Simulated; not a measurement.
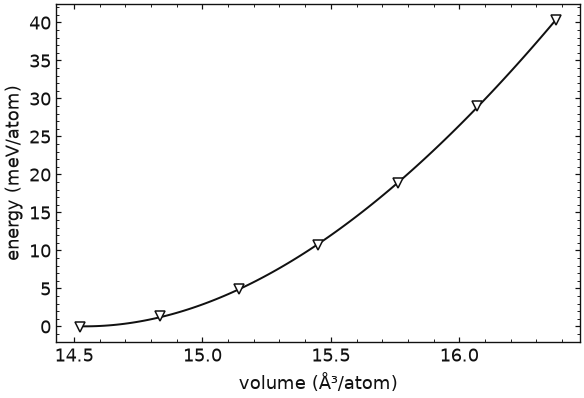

The figure shows the energy against volume for Zn, space group Im-3m (No. 229).

Cell as given: a = 2.718 Å, b = 2.718 Å, c = 2.718 Å, α = 109.47°, β = 109.47°, γ = 109.47°; 1 atom.

Calculation: all-electron LAPW DFT, collinear spins; energies at scaled volumes of the given cell, shape and fractions fixed, counted from the fit's minimum, third-order Birch-Murnaghan fit. Level: PBE with D3(BJ)+ATM, collinear spin.

```csv
setting,value
k mesh,12×12×12
occupations,Methfessel–Paxton
smearing width,0.025 eV
potentials,"all electron LAPW, scalar relativistic"
program settings,basis error eV/atom 0.0005
```

Tabulate the plotted points.

```json
{"volume (Å³/atom)": "14.52", "energy (meV/atom)": "-0.06"}
{"volume (Å³/atom)": "14.83", "energy (meV/atom)": "1.34"}
{"volume (Å³/atom)": "15.14", "energy (meV/atom)": "4.86"}
{"volume (Å³/atom)": "15.45", "energy (meV/atom)": "10.70"}
{"volume (Å³/atom)": "15.76", "energy (meV/atom)": "18.89"}
{"volume (Å³/atom)": "16.07", "energy (meV/atom)": "28.99"}
{"volume (Å³/atom)": "16.38", "energy (meV/atom)": "40.35"}
```

Limits of the calculation: the fit and the printed pressures don't fully agree, or the minimum lies near the end of the range; the program warns: seeded moment not kept.

Cost: the run behind this needed 2.7 min of wall time on one thread of Intel Xeon Platinum 8488C (Sapphire Rapids). The host was shared, so the time is rough. The program was a development build.
